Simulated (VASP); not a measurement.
# A VASP study of BaCuSe2 (PBE + D3): structure first, properties next, part 2 of 5

Wanted: the relaxed cell of BaCuSe2 and its properties. The cell is invented: it takes the structure of a Materials Project entry for BaCuS2 (space group 119 there), with some of its atoms replaced by other elements, volume scaled by an estimate. It may not be a known or stable phase.

VASP 6.6.1; PBE with D3, no spin polarisation; plane waves and PAW (Ba_sv, Se, Cu); invented cell.

Still holding for the runs below: This run has no spin polarisation, although Cu can carry a moment. Its electron count is odd, so without a moment it is a metal by construction.

So far. Step 2 (Rough relaxation of the start cell): It ends with a largest force of 0.036 eV/Å and a pressure of 0.11 GPa.

### 3. Relaxing cell and atoms (PBE + D3)

Properties are meant for the cell that this level of theory prefers, so cell and atoms are relaxed first (ISIF = 3) until forces and stress are small; EDIFFG sets the threshold.

The input, INCAR:

```
SYSTEM = BaCuSe2
PREC = Accurate
ENCUT = 400
EDIFF = 1E-06
NELM = 100
ISMEAR = -1
SIGMA = 0.05
LREAL = .FALSE.
ALGO = Normal
GGA = PE
IVDW = 11
NBANDS = 22
LORBIT = 11
LWAVE = .FALSE.
LCHARG = .FALSE.
KPAR = 2
IBRION = 2
NSW = 60
ISIF = 3
EDIFFG = -0.01
```

The input, POSCAR:

```
BaCuSe2
1.0
   -2.0844476799      2.0844476799      5.7378797049
    2.0844476799     -2.0844476799      5.7378797049
    2.0844476799      2.0844476799     -5.7378797049
Ba Se Cu
1 2 1
Direct
    0.0000000000      0.0000000000      0.0000000000
    0.6422989016      0.6422989016      0.0000000000
    0.3577010984      0.3577010984      0.0000000000
    0.7500000000      0.2500000000      0.5000000000
```

The input, KPOINTS:

```
Automatic mesh
0
Gamma
8 8 8
0 0 0
```

PAW data sets: Ba_sv, Se and Cu (PBE family, release 64).

The run is started by

```console
> mpirun -np 2 vasp_std
```

The program printed:

```text
[... set-up lines as in an earlier step ...]
 entering main loop
       N       E                     dE             d eps       ncg     rms          rms(c)
DAV:   1     0.232310099844E+03    0.23231E+03   -0.11791E+04  2596   0.121E+03
DAV:   2     0.476429319531E+01   -0.22755E+03   -0.21495E+03  2846   0.291E+02
DAV:   3    -0.178976632306E+02   -0.22662E+02   -0.21472E+02  3480   0.986E+01
DAV:   4    -0.188872161725E+02   -0.98955E+00   -0.98304E+00  3646   0.191E+01
DAV:   5    -0.189269074575E+02   -0.39691E-01   -0.39642E-01  3780   0.354E+00    0.150E+01
DAV:   6    -0.222198743393E+02   -0.32930E+01   -0.70200E+01  2854   0.189E+02    0.136E+01
DAV:   7    -0.169571829166E+02    0.52627E+01   -0.16012E+01  3028   0.857E+01    0.518E+00
DAV:   8    -0.165870677894E+02    0.37012E+00   -0.37837E+00  4088   0.498E+01    0.230E+00
DAV:   9    -0.166133248708E+02   -0.26257E-01   -0.71652E-01  4142   0.186E+01    0.862E-01
DAV:  10    -0.166077691908E+02    0.55557E-02   -0.76586E-02  3992   0.785E+00    0.279E-01
DAV:  11    -0.166082251171E+02   -0.45593E-03   -0.10995E-02  4016   0.281E+00    0.199E-01
DAV:  12    -0.166082865563E+02   -0.61439E-04   -0.23560E-03  4012   0.896E-01    0.189E-02
DAV:  13    -0.166082985190E+02   -0.11963E-04   -0.14935E-04  3734   0.721E-02    0.145E-02
DAV:  14    -0.166082999745E+02   -0.14555E-05   -0.12101E-05  3466   0.245E-02    0.422E-03
DAV:  15    -0.166083003087E+02   -0.33425E-06   -0.16883E-06  2382   0.358E-02
   1 F= -.17594579E+02 E0= -.17582976E+02  d E =-.175946E+02
 curvature:   0.00 expect dE= 0.000E+00 dE for cont linesearch  0.000E+00
 trial: gam= 0.00000 g(F)=  0.702E-04 g(S)=  0.208E-03 ort = 0.000E+00 (trialstep = 0.100E+01)
 search vector abs. value=  0.278E-03
 bond charge predicted
       N       E                     dE             d eps       ncg     rms          rms(c)
DAV:   1    -0.166102393476E+02   -0.19394E-02   -0.21665E-02  3454   0.154E+00    0.151E-01
DAV:   2    -0.166101185278E+02    0.12082E-03   -0.26728E-03  3472   0.160E+00    0.113E-01
DAV:   3    -0.166099174561E+02    0.20107E-03   -0.96501E-04  3140   0.111E+00    0.575E-02
DAV:   4    -0.166098539058E+02    0.63550E-04   -0.17426E-04  4150   0.265E-01    0.125E-02
DAV:   5    -0.166098534486E+02    0.45721E-06   -0.16509E-05  4118   0.592E-02    0.483E-03
DAV:   6    -0.166098533572E+02    0.91429E-07   -0.16344E-06  2288   0.281E-02
   2 F= -.17594826E+02 E0= -.17583229E+02  d E =-.247096E-03
[...]
3 F= -.17595148E+02 E0= -.17583573E+02  d E =-.568544E-03
[...]
4 F= -.17595287E+02 E0= -.17583775E+02  d E =-.139577E-03
[...]
5 F= -.17595290E+02 E0= -.17583811E+02  d E =-.142084E-03
[...]
6 F= -.17595294E+02 E0= -.17583806E+02  d E =-.146358E-03
[...]
7 F= -.17595324E+02 E0= -.17583847E+02  d E =-.293545E-04
 trial-energy change:   -0.000029  1 .order   -0.000031   -0.000036   -0.000026
 step:   3.5516(harm=  3.5516)  dis= 0.00286  next Energy=   -17.595358 (dE=-0.641E-04)
 bond charge predicted
       N       E                     dE             d eps       ncg     rms          rms(c)
DAV:   1    -0.166113131908E+02    0.15270E-03   -0.14237E-02  2690   0.868E-01    0.831E-02
DAV:   2    -0.166112838687E+02    0.29322E-04   -0.74163E-04  3948   0.550E-01    0.485E-02
DAV:   3    -0.166112545965E+02    0.29272E-04   -0.20881E-04  3516   0.487E-01    0.369E-02
DAV:   4    -0.166112315181E+02    0.23078E-04   -0.63977E-05  3732   0.221E-01    0.828E-03
DAV:   5    -0.166112315125E+02    0.56070E-08   -0.78166E-06  3550   0.229E-02
   8 F= -.17595354E+02 E0= -.17583905E+02  d E =-.593971E-04
 curvature:  -1.91 expect dE=-0.893E-04 dE for cont linesearch -0.333E-06
 trial: gam= 1.23572 g(F)=  0.487E-07 g(S)=  0.466E-04 ort =-0.260E-05 (trialstep = 0.587E+00)
 search vector abs. value=  0.996E-04
 reached required accuracy - stopping structural energy minimisation
```

Wall time 6.2 min (2 MPI ranks of AMD EPYC 7R43, shared host); peak memory 0.66 GiB.

Parts of OUTCAR (step 3):

```text
  LATTYP: Found a body centered tetragonal cell.
 ALAT       =     4.1688953598
 C/A-ratio  =     2.7527098714

The static configuration has the point symmetry D_2d.

 Found     59 irreducible k-points:

   k-points           NKPTS =     59   k-points in BZ     NKDIM =     59   number of bands    NBANDS=     22

   dimension x,y,z NGX =    42 NGY =   42 NGZ =   42
   dimension x,y,z NGXF=    84 NGYF=   84 NGZF=   84

   ENCUT  =  400.0 eV  29.40 Ry    5.42 a.u.  10.52 10.52 10.52*2*pi/ulx,y,z

   NELECT =      33.0000    total number of electrons

 Edisp (eV)   -0.98386

 E-fermi :   3.4295

 k-point     1 :       0.0000    0.0000    0.0000
  band No.  band energies     occupation
    ...
     12       1.1643      2.00000
     13       1.5445      2.00000
     14       1.5445      2.00000
     15       3.4053      1.23712
     16       3.4053      1.23711
     17       4.4328      0.00000
     18       4.6628      0.00000
     19       5.8032      0.00000
     20       8.1837      0.00000
     21       8.5303      0.00000
    ...

 k-point     2 :       0.1250    0.0000   -0.0000
  band No.  band energies     occupation
    ...
     12       1.1131      2.00000
     13       1.4232      2.00000
     14       1.7135      2.00000
     15       2.8724      1.99997
     16       3.2694      1.92184
     17       4.3141      0.00000
     18       5.0306      0.00000
     19       6.4709      0.00000
     20       8.1188      0.00000
     21       8.5167      0.00000
    ...

 Edisp (eV)   -0.98412

  Total       0.03903     0.03903     0.02861     0.00000     0.00000     0.00000
  in kB       0.62762     0.62762     0.46006     0.00000     0.00000     0.00000
  external pressure =        0.57 kB  Pullay stress =        0.00 kB

  energy-cutoff  :      400.00
  volume of cell :       99.63
      direct lattice vectors                 reciprocal lattice vectors
    -2.092342636  2.092342636  5.689639388     0.000000000  0.238966597  0.087879032
     2.092342636 -2.092342636  5.689639388     0.238966597  0.000000000  0.087879032
     2.092342636  2.092342636 -5.689639388     0.238966597  0.238966597  0.000000000

 POSITION                                       TOTAL-FORCE (eV/Angst)
 -----------------------------------------------------------------------------------
     -0.00000      0.00000      0.00000         0.000000     -0.000000      0.000000
      0.00000      0.00000      7.31239        -0.000000      0.000000      0.000710
      0.00000      0.00000      4.06689        -0.000000      0.000000     -0.000710
      0.00000      2.09234      2.84482         0.000000     -0.000000      0.000000
 -----------------------------------------------------------------------------------
    total drift:                               -0.000002      0.000002      0.000000

  FREE ENERGIE OF THE ION-ELECTRON SYSTEM (eV)
  ---------------------------------------------------
  free  energy   TOTEN  =       -17.5953536496 eV

  energy  without entropy=      -17.5724566864  energy(sigma->0) =      -17.58390517

 total charge
# of ion       s       p       d       tot
------------------------------------------
    1        2.008   5.606   0.307   7.921
    2        1.452   2.356   0.030   3.838
    3        1.452   2.356   0.030   3.838
    4        0.398   0.366   9.187   9.951
--------------------------------------------------
tot          5.310  10.683   9.555  25.548

[... 2 parts as in an earlier step ...]

[... 7 further parts left out ...]
```

CONTCAR:

```
BaCuSe2
   1.00000000000000
    -2.0923426357742403    2.0923426357742403    5.6896393879798985
     2.0923426357742403   -2.0923426357742403    5.6896393879798985
     2.0923426357742403    2.0923426357742403   -5.6896393879798985
  Ba              Se              Cu
     1     2     1
Direct
     0.0000000000000000    0.0000000000000000    0.0000000000000000
     0.6426053900842090    0.6426053900842090    0.0000000000000000
     0.3573946099157911    0.3573946099157911    0.0000000000000000
     0.7500000000000000    0.2500000000000000    0.5000000000000000
```

Relaxation path:

```
step  energy less that of the first step (eV)  largest force (eV/Å)  pressure (GPa)  volume (Å³)
   1                                   0.0000                0.0270            0.03        99.72
   2                                  -0.0002                0.0187            0.02        99.79
   3                                  -0.0006                0.0065           -0.13        99.98
   4                                  -0.0007                0.0148           -0.04        99.77
   5                                  -0.0007                0.0194            0.02        99.65
   6                                  -0.0007                0.0181            0.00        99.68
   7                                  -0.0007                0.0130            0.03        99.67
   8                                  -0.0008                0.0007            0.06        99.63
```

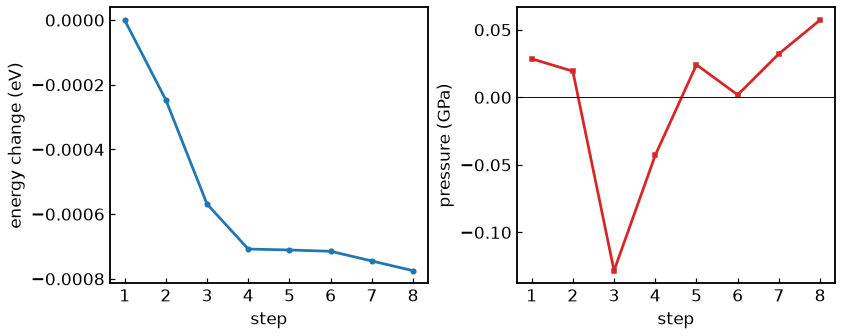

Energy and pressure along the relaxation.

```
conventional cell, symmetrised  before   after  change
                         a (Å)   4.169   4.185  +0.4 %
                         b (Å)   4.169   4.185  +0.4 %
                         c (Å)  11.476  11.379  -0.8 %
              volume (Å³/atom)   24.93   24.91  -0.1 %
```

Final coordinates:

```xyz
4
Lattice="-2.0923 2.0923 5.6896 2.0923 -2.0923 5.6896 2.0923 2.0923 -5.6896" Properties=species:S:1:pos:R:3 pbc="T T T"
Ba    0.0000    0.0000    0.0000
Se    0.0000    0.0000    7.3124
Se    0.0000    0.0000    4.0669
Cu    0.0000    2.0923    2.8448
```

This step gave:

| Quantity | Value |
| --- | --- |
| irreducible k-points | 59 |
| free energy (TOTEN) | -17.60 eV |
| energy at zero smearing | -17.58 eV |
| Fermi energy | 3.429 eV |
| pressure | 0.05718 GPa |
| SCF cycles over all ionic steps | 56 |

It ends with a largest force of 0.001 eV/Å and a pressure of 0.06 GPa.

### 4. Density, ELF and potential (PBE + D3)

The relaxed cell gets a fresh self-consistent run, on a basis set for its own volume, to fix the density and to check the remaining stress.

INCAR, as its differences from that of step 3:

```diff
@@ -14,7 +14,5 @@
 LWAVE = .FALSE.
-LCHARG = .FALSE.
-KPAR = 2
-IBRION = 2
-NSW = 60
-ISIF = 3
-EDIFFG = -0.01
+LCHARG = .TRUE.
+ISIF = 2
+LELF = .TRUE.
+LVHAR = .TRUE.
```

The input, POSCAR:

```
BaCuSe2
1.0
   -2.0923426358      2.0923426358      5.6896393880
    2.0923426358     -2.0923426358      5.6896393880
    2.0923426358      2.0923426358     -5.6896393880
Ba Se Cu
1 2 1
Direct
    0.0000000000      0.0000000000      0.0000000000
    0.6426053901      0.6426053901      0.0000000000
    0.3573946099      0.3573946099      0.0000000000
    0.7500000000      0.2500000000      0.5000000000
```

KPOINTS is that of step 3.

The run is started by

```console
> mpirun -np 2 vasp_std
```

The program printed:

```text
[banner, memory and clock lines left out]
running    2 mpi-ranks, on    1 nodes
 distrk:  each k-point on    2 cores,    1 groups
 distr:  one band on    1 cores,    2 groups

 POSCAR found type information on POSCAR BaSeCu
 POSCAR found :  3 types and       4 ions
 LDA part: xc-table for (Slater+PW92), standard interpolation
 POSCAR, INCAR and KPOINTS ok, starting setup
 FFT: planning ... GRIDC
 FFT: planning ... GRID_SOFT
 FFT: planning ... GRID
 WAVECAR not read
 entering main loop
       N       E                     dE             d eps       ncg     rms          rms(c)
DAV:   1     0.236939645203E+03    0.23694E+03   -0.11889E+04  2596   0.122E+03
DAV:   2     0.548382636009E+01   -0.23146E+03   -0.21796E+03  2926   0.294E+02
DAV:   3    -0.178558498777E+02   -0.23340E+02   -0.21989E+02  3526   0.995E+01
DAV:   4    -0.188553035770E+02   -0.99945E+00   -0.99167E+00  3610   0.192E+01
DAV:   5    -0.188987677170E+02   -0.43464E-01   -0.43416E-01  3724   0.370E+00    0.149E+01
DAV:   6    -0.221317991274E+02   -0.32330E+01   -0.69287E+01  2854   0.189E+02    0.135E+01
DAV:   7    -0.169486634755E+02    0.51831E+01   -0.15785E+01  3052   0.851E+01    0.513E+00
DAV:   8    -0.165918067468E+02    0.35686E+00   -0.37395E+00  4034   0.496E+01    0.232E+00
DAV:   9    -0.166161255851E+02   -0.24319E-01   -0.71304E-01  4166   0.187E+01    0.859E-01
DAV:  10    -0.166106001191E+02    0.55255E-02   -0.73679E-02  4030   0.764E+00    0.273E-01
DAV:  11    -0.166111024845E+02   -0.50237E-03   -0.10167E-02  4004   0.265E+00    0.198E-01
DAV:  12    -0.166111633695E+02   -0.60885E-04   -0.22189E-03  4034   0.861E-01    0.192E-02
DAV:  13    -0.166111736150E+02   -0.10245E-04   -0.13803E-04  4018   0.754E-02    0.147E-02
DAV:  14    -0.166111750714E+02   -0.14564E-05   -0.10596E-05  3190   0.232E-02    0.500E-03
DAV:  15    -0.166111752560E+02   -0.18464E-06   -0.17647E-06  2458   0.368E-02
   1 F= -.17595297E+02 E0= -.17583849E+02  d E =-.228962E-01
```

Elapsed: 1.7 min, on 2 MPI ranks; peak memory 0.4 GiB; 3.4 min of CPU time.

OUTCAR, selected parts (step 4):

```text
  LATTYP: Found a body centered tetragonal cell.
 ALAT       =     4.1846852716
 C/A-ratio  =     2.7192675285

The static configuration has the point symmetry D_2d.

 Found     59 irreducible k-points:

   ENCUT  =  400.0 eV  29.40 Ry    5.42 a.u.  10.46 10.46 10.46*2*pi/ulx,y,z

   NELECT =      33.0000    total number of electrons

 E-fermi :   3.4295

 k-point     1 :       0.0000    0.0000    0.0000
  band No.  band energies     occupation
    ...
     12       1.1646      2.00000
     13       1.5445      2.00000
     14       1.5445      2.00000
     15       3.4054      1.23707
     16       3.4054      1.23707
     17       4.4328      0.00000
     18       4.6627      0.00000
     19       5.8031      0.00000
     20       8.1836      0.00000
     21       8.5305      0.00000
    ...

 k-point     2 :       0.1250    0.0000   -0.0000
  band No.  band energies     occupation
    ...
     12       1.1134      2.00000
     13       1.4233      2.00000
     14       1.7136      2.00000
     15       2.8724      1.99997
     16       3.2694      1.92182
     17       4.3142      0.00000
     18       5.0305      0.00000
     19       6.4708      0.00000
     20       8.1187      0.00000
     21       8.5167      0.00000
    ...

 Edisp (eV)   -0.98412

  Total       0.02111     0.02111     0.01159     0.00000     0.00000     0.00000
  in kB       0.33953     0.33953     0.18639     0.00000     0.00000     0.00000
  external pressure =        0.29 kB  Pullay stress =        0.00 kB

 POSITION                                       TOTAL-FORCE (eV/Angst)
 -----------------------------------------------------------------------------------
      0.00000      0.00000      0.00000        -0.000000      0.000000      0.000000
      0.00000      0.00000      7.31239         0.000000     -0.000000      0.000734
      0.00000      0.00000      4.06689         0.000000     -0.000000     -0.000734
     -0.00000      2.09234      2.84482        -0.000000      0.000000     -0.000000
 -----------------------------------------------------------------------------------
    total drift:                               -0.000002      0.000002      0.000000

  FREE ENERGIE OF THE ION-ELECTRON SYSTEM (eV)
  ---------------------------------------------------
  free  energy   TOTEN  =       -17.5952973931 eV

  energy  without entropy=      -17.5724012124  energy(sigma->0) =      -17.58384930

[... 5 parts as in an earlier step ...]

[... 7 further parts left out ...]
```

This step gave:

* SCF cycles: 15
* pressure: 0.02885 GPa

Valence electrons inside each PAW sphere by angular momentum. Sphere charges, by row:

```
atom  s (e)  p (e)  d (e)  tot (e)
 Ba1  2.008  5.606  0.307    7.921
 Se2  1.452  2.356   0.03    3.838
 Se3  1.452  2.356   0.03    3.838
 Cu4  0.398  0.366  9.187    9.951
```

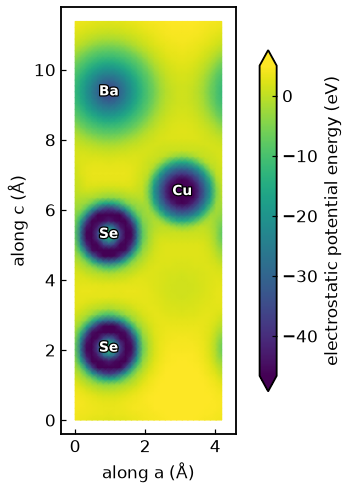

Electrostatic potential energy in the ac plane of the conventional cell at fractional y = 0.000, with atoms of Ba and Se and Cu within 0.2 Å of it. With pseudopotentials it is smooth inside the atoms' cores, unlike the true potential. The map starts off the cell's origin, so that atoms lie inside it.

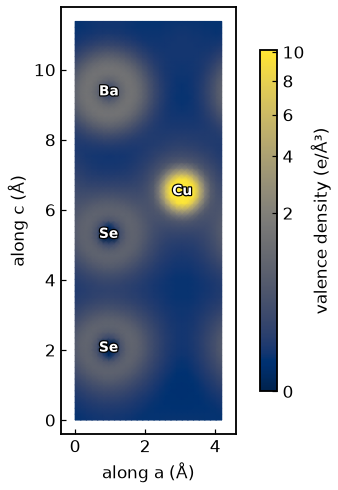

Valence density in the ac plane of the conventional cell at fractional y = 0.000, with atoms of Ba and Se and Cu within 0.2 Å of it. It is the smooth field of the valence electrons, not physical close to the nuclei. The map starts off the cell's origin, so that atoms lie inside it. The colour scale is stretched toward low values.

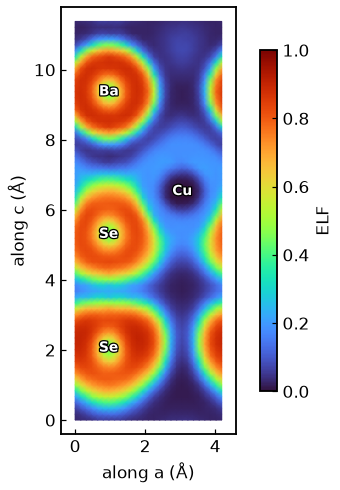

ELF in the ac plane of the conventional cell at fractional y = 0.000, with atoms of Ba and Se and Cu within 0.2 Å of it. It is the smooth field of the valence electrons, not physical close to the nuclei. The map starts off the cell's origin, so that atoms lie inside it.

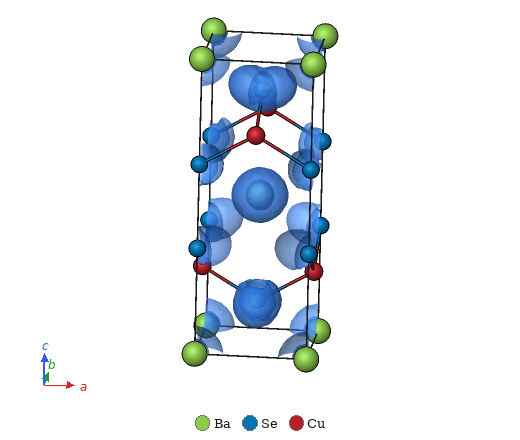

Surface of ELF = 0.82.

In this run the pressure is 0.03 GPa, small enough to go on.

[end of part 2 of 5]

[Lines on the potential files, build, host, timing and source positions are cut from VASP's logs without a mark.]

[Logs are printed without paths, hosts, clocks, repeated set-up lines and the standing remarks that a program may print on its own settings, such as how far it seeks lower states.]

[Hosts, paths, dates, database ids (printed as entryN), source tags and the programs' standing remarks are cut or masked in the printed files.]

[A measured line is paired with the nearest computed mode of its activity, which favours agreement.]

[In band tables of VASP the shares of atoms and orbitals are scaled to a sum of 1 inside the atoms' spheres.]
